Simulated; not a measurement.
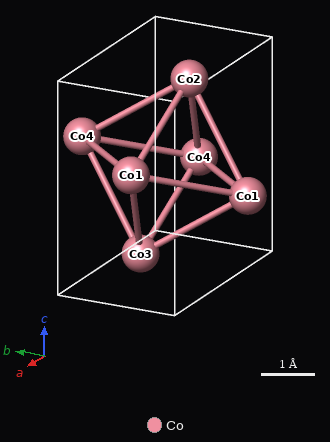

Fig. 1: The input geometry (ball-and-stick view of the cell of the calculation, seen at an oblique angle; atoms are numbered from 1 in the order of the input).

# Single-point calculation of Co (part 1 of 3)

System: Co (4 atoms in the cell).
Method: DFT, PBE, PAW with the program's default frozen-core files, scalar-relativistic.

The structure derives from an entry of the Crystallography Open Database. It belongs to a series of runs on one base structure; here: moments marked - in +++- held at 120 degrees to the others, PAW files. Figures and captions count atoms from 1; the log counts them from 0 in places.

Input:
```yaml
crystal:
  lattice:
    - [0.0, 0.0, 4.0699]
    - [2.5074, 0.0, 0.0]
    - [0.0, 4.3429441948, 0.0]
  atoms:
    - { symbol: Co, position: [0.25, 1.0, 0.3333333334], spin: 1.7, spin_axis: [0.0, 0.0, 1.0] }
    - { symbol: Co, position: [0.25, 0.5, 0.8333333334], spin: 1.7, spin_axis: [0.0, 0.0, 1.0] }
    - { symbol: Co, position: [0.75, 0.5, 0.1666666666], spin: 1.7, spin_axis: [0.0, 0.0, 1.0] }
    - { symbol: Co, position: [0.75, 0.0, 0.6666666666], spin: 1.7, spin_axis: [0.8660254, 0.0, -0.5] }
magnetization:
  noncollinear: true
  spin_locking: { lock_directions: true }
kpoints:
  mp_grid: { grid: [8, 12, 7] }
scf:
  occupations: { method: fermi_dirac, width: 0.08 }
  max_iter: 150
  lower_state_search: "off"
hamiltonian:
  xc: pbe
  pseudopotentials: { kind: paw }
output:
  eigenvalues: false
```

Run on 2 threads of Arm Neoverse V1, 24 GiB of memory available, shared host.

Launched with:
```bash
dft run input.yaml --threads 2 --pin off --max-ram 6144MiB --backend cpu --events-out ev --progress --plain --runs-dir out
```

Log:
```
settings of this run that can trade accuracy for cost: output.eigenvalues: false. Do not mix this run's numbers with those of runs without the same settings; the input reference describes each key
Engine: dft, aarch64-unknown-linux-gnu
Pseudopotentials: kind: paw
Pseudopotential: Co, paw, valence charge 17, recommended cutoff 420 eV (normal), Co.paw
Functional definition: PBE
  parameter kappa = 0.804
  parameter beta = 0.06672455060314922
  exchange = pbe_x(kappa = kappa, mu = beta*pi^2/3)
  correlation = pbe_c(beta = beta)
Crystal: 4 atoms, lattice volume = 44.319 Å³
Basis set: ecut = 420 eV, 843 PW (Γ)
Bands: 82, of which v1, the nominal top of the filled ones, is band 68 counted from 1 (67 counted from 0)
Symmetry: 4 space group operations + 4 with time reversal
Moments: of one size on atoms that these operations exchange, one fixing the others by the rotation that the starting moments gave each, and all in one plane where the starting moments lie in one or along one axis (crystal.symmetry.detect: false holds none)
k-points: 140 of 672 (time reversal used)
Non-local potential: Co, projectors of the file, l = 0: 3, l = 1: 2, l = 2: 3, l = 3: 1
PAW form: soft (Blöchl's): semilocal exchange-correlation on the pseudo side does not see the compensation charge
PAW one-centre angular grid: Co, 590 points (default); XC on 64 Gauss nodes
Initial density: superposition of atomic densities (chi_scale 0.1, normalization cell)
Starting moments: Σ|m| = 6.8 μB on 4 of 4 sites
Initial wavefunctions: pseudopotential atomic-orbital guess
Functional: x = pbe(κ = 0.804, μ = 0.2195149727645171), c = pbe(β = 0.06672455060314922)
iter 1 solved again at ethr=9.03e-4 eV; its pass at ethr=3.10e-3 eV (dr2=6.14e-1 eV) is discarded
```

Cost: the run behind this (4 atoms in its input) took 5.2 min (wall time) on 2 threads of Arm Neoverse V1. The machine was shared with other jobs. The program was a development build.
